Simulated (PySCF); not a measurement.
# C2H3BrO (SMILES CC(=O)Br) at B3LYP/6-31G(d) (spherical functions)

What is the energy change on altering one bond length of C2H3BrO at B3LYP/6-31G* (spherical functions)? The job is set up through a Python script.

Program for the calculation: PySCF 2.14.0.

1 further run of the same task is left out (set aside as unsound or not needed).

## (1) The system as given

C2H3BrO has 7 atoms, charge 0, and is taken as a singlet. SMILES: `CC(=O)Br`. Geometry: relaxed at PBE0-D4/def2-TZVP.

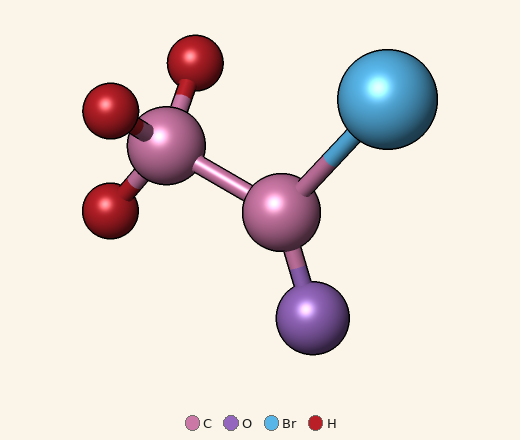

The structure, seen from a chosen angle (carbon pink, oxygen purple, bromine blue, hydrogen red).

## (2) The energy at B3LYP/6-31G(d) (spherical functions)

The input, geometry.xyz:

```xyz
7

C      0.317220     0.588950     0.223620
C     -0.346220    -0.731400     0.032370
O     -0.609500    -1.539260     0.844740
Br    -0.791980    -1.052340    -1.866800
H      0.547050     0.728270     1.279450
H     -0.343270     1.379670    -0.135480
H      1.226720     0.626100    -0.377900
```

The input, run.py:

```python
from pyscf import gto, dft

mol = gto.M(
    atom='geometry.xyz',
    max_memory=1860,
    basis='6-31g*',
    verbose=3,
)

mf = dft.RKS(mol)
mf.xc = 'b3lyp'
mf.grids.level = 5
mf.conv_tol = 1e-10
mf.kernel()
if not mf.converged:
    mf = mf.newton().run(mf.mo_coeff, mf.mo_occ)

energy = mf.e_tot
print('E(%s) = %.9f' % ('B3LYP', energy))
```

On the command line:

```
$ OMP_NUM_THREADS=1 python run.py
```

Output:

```text
converged SCF energy = -2727.11941882068
E(B3LYP) = -2727.119418821
```

Run time: 28 s. Hardware: 1 thread of Intel Xeon at 2.70GHz, shared host; peak memory 0.42 GiB.

## (3) The distorted shape at the same level

The input, input.py:

```python
from pyscf import gto, dft

system = gto.Mole()
system.atom = '''
C        0.515371       0.351729       0.331352
C       -0.148069      -0.968621       0.140102
O       -0.411349      -1.776481       0.952472
Br      -0.593829      -1.289561      -1.759068
H        0.745201       0.491049       1.387182
H       -0.343270       1.379670      -0.135480
H        1.424871       0.388879      -0.270168
'''
system.basis = '6-31g*'
system.verbose = 4
system.max_memory = 1860
system.build()

mf = dft.RKS(system)
mf.xc = 'b3lyp'
mf.grids.level = 5
mf.conv_tol = 1e-10
mf.kernel()
if not mf.converged:
    mf = mf.newton().run(mf.mo_coeff, mf.mo_occ)

e_tot = mf.e_tot
print(f'total energy: {e_tot:.8f} hartree')
```

On the command line:

```
$ OMP_NUM_THREADS=1 python input.py
```

Output:

```text
PySCF version 2.14.0

[INPUT] num. atoms = 7
[INPUT] num. electrons = 58
[INPUT] charge = 0
[INPUT] spin (= nelec alpha-beta = 2S) = 0
[INPUT] symmetry False subgroup None
[INPUT] Mole.unit = angstrom
[INPUT] Symbol           X                Y                Z      unit          X                Y                Z       unit  Magmom
[INPUT]  1 C      0.515371000000   0.351729000000   0.331352000000 AA    0.973910042543   0.664671480067   0.626164530827 Bohr   0.0
[INPUT]  2 C     -0.148069000000  -0.968621000000   0.140102000000 AA   -0.279809857538  -1.830428408502   0.264754409504 Bohr   0.0
[INPUT]  3 O     -0.411349000000  -1.776481000000   0.952472000000 AA   -0.777336951614  -3.357062555493   1.799911221317 Bohr   0.0
[INPUT]  4 Br    -0.593829000000  -1.289561000000  -1.759068000000 AA   -1.122174174824  -2.436917110920  -3.324156754486 Bohr   0.0
[INPUT]  5 H      0.745201000000   0.491049000000   1.387182000000 AA    1.408225797752   0.927948123742   2.621394064926 Bohr   0.0
[INPUT]  6 H     -0.343270000000   1.379670000000  -0.135480000000 AA   -0.648686286779   2.607198442279  -0.256020095356 Bohr   0.0
[INPUT]  7 H      1.424871000000   0.388879000000  -0.270168000000 AA    2.692615952835   0.734874805595  -0.510543527621 Bohr   0.0

nuclear repulsion = 227.764215812475
number of shells = 36
number of NR pGTOs = 188
number of NR cGTOs = 80
basis = 6-31g*
ecp = {}

******** <class 'pyscf.dft.rks.RKS'> ********
method = RKS
initial guess = minao
damping factor = 0
level_shift factor = 0
DIIS = <class 'pyscf.scf.diis.CDIIS'>
diis_start_cycle = 1
diis_space = 8
diis_damp = 0
SCF conv_tol = 1e-10
SCF conv_tol_grad = None
SCF max_cycles = 50
direct_scf = True
direct_scf_tol = 1e-13
XC library pyscf.dft.libxc version 7.0.0
    S. Lehtola, C. Steigemann, M. J.T. Oliveira, and M. A.L. Marques.,  SoftwareX 7, 1–5 (2018)
XC functionals = b3lyp
    P. J. Stephens, F. J. Devlin, C. F. Chabalowski, and M. J. Frisch.,  J. Phys. Chem. 98, 11623 (1994)
radial grids:
    Treutler-Ahlrichs [JCP 102, 346 (1995); DOI:10.1063/1.469408] (M4) radial grids

becke partition: Becke, JCP 88, 2547 (1988); DOI:10.1063/1.454033
pruning grids: <function nwchem_prune>
grids dens level: 5
symmetrized grids: False
atomic radii adjust function: <function treutler_atomic_radii_adjust>
small_rho_cutoff = 0
Set gradient conv threshold to 1e-05
Initial guess from minao.
tot grids = 244296
init E= -2726.32638112156
  HOMO = -0.324287434708347  LUMO = -0.0935434336823091  gap/eV = 6.27886
cycle= 1 E= -2726.94511712853  delta_E= -0.619  |g|= 0.814  |ddm|= 2.59
  HOMO = -0.181805950474478  LUMO = -0.0261576994823849  gap/eV = 4.23540
cycle= 2 E= -2726.17720353814  delta_E= 0.768  |g|=  2.1  |ddm|= 1.99
  HOMO = -0.258698699593988  LUMO = -0.0619335999509083  gap/eV = 5.35425
cycle= 3 E= -2727.07257200613  delta_E= -0.895  |g|= 0.172  |ddm|= 1.65
  HOMO = -0.286626849997377  LUMO = -0.047144867464004  gap/eV = 6.51664
cycle= 4 E= -2727.07938902656  delta_E= -0.00682  |g|= 0.113  |ddm|= 0.399
  HOMO = -0.288719080504354  LUMO = -0.0568480591862093  gap/eV = 6.30953
cycle= 5 E= -2727.08242808164  delta_E= -0.00304  |g|= 0.0215  |ddm|= 0.133
  HOMO = -0.286055056176958  LUMO = -0.0530541521867383  gap/eV = 6.34028
cycle= 6 E= -2727.08252681532  delta_E= -9.87e-05  |g|= 0.00899  |ddm|= 0.0269
  HOMO = -0.285974264573362  LUMO = -0.0538163457498682  gap/eV = 6.31734
cycle= 7 E= -2727.08255056263  delta_E= -2.37e-05  |g|= 0.0017  |ddm|= 0.0119
  HOMO = -0.286285127664284  LUMO = -0.0539213500721178  gap/eV = 6.32294
cycle= 8 E= -2727.08255121629  delta_E= -6.54e-07  |g|= 0.00068  |ddm|= 0.00261
  HOMO = -0.286237396759519  LUMO = -0.0538780702512565  gap/eV = 6.32282
cycle= 9 E= -2727.08255130519  delta_E= -8.89e-08  |g|= 8.55e-05  |ddm|= 0.000676
  HOMO = -0.286242547717874  LUMO = -0.0538791054461543  gap/eV = 6.32293
cycle= 10 E= -2727.08255130706  delta_E= -1.87e-09  |g|= 8.61e-06  |ddm|= 0.000133
  HOMO = -0.286242474460328  LUMO = -0.0538776328868789  gap/eV = 6.32297
cycle= 11 E= -2727.08255130708  delta_E= -1.46e-11  |g|= 3.57e-06  |ddm|= 1.56e-05
  HOMO = -0.286242800760053  LUMO = -0.0538778348168449  gap/eV = 6.32297
Extra cycle  E= -2727.08255130708  delta_E= -5.46e-12  |g|= 7.3e-06  |ddm|= 8.7e-06
converged SCF energy = -2727.08255130708
total energy: -2727.08255131 hartree
```

Run time: 20 s. Hardware: 1 thread of Intel Xeon at 2.70GHz, shared host; peak memory 0.42 GiB.

## (4) Summary of results

At B3LYP/6-31G* (spherical functions):

```
                                                         quantity           value
                                        first shape: total energy  -2727.11942 Eh
                                       first shape: dipole moment          2.84 D
                                         first shape: HOMO energy        -7.81 eV
                                         first shape: LUMO energy        -1.12 eV
                                       first shape: HOMO–LUMO gap         6.68 eV
                                    distorted shape: total energy  -2727.08255 Eh
                                   distorted shape: dipole moment          2.82 D
                                     distorted shape: HOMO energy        -7.79 eV
                                     distorted shape: LUMO energy        -1.47 eV
                                   distorted shape: HOMO–LUMO gap         6.32 eV
energy change with the C1–H6 bond stretched from 1.091 to 1.418 Å        1.003 eV
```

With the C1–H6 bond stretched from 1.091 to 1.418 Å the energy rises by 1.00 eV (23 kcal/mol). The first shape isn't relaxed at this level, so the change isn't measured from a minimum. Mulliken charges (distorted shape) run from -0.47 on C1 to +0.35 on C2; they depend strongly on the basis.
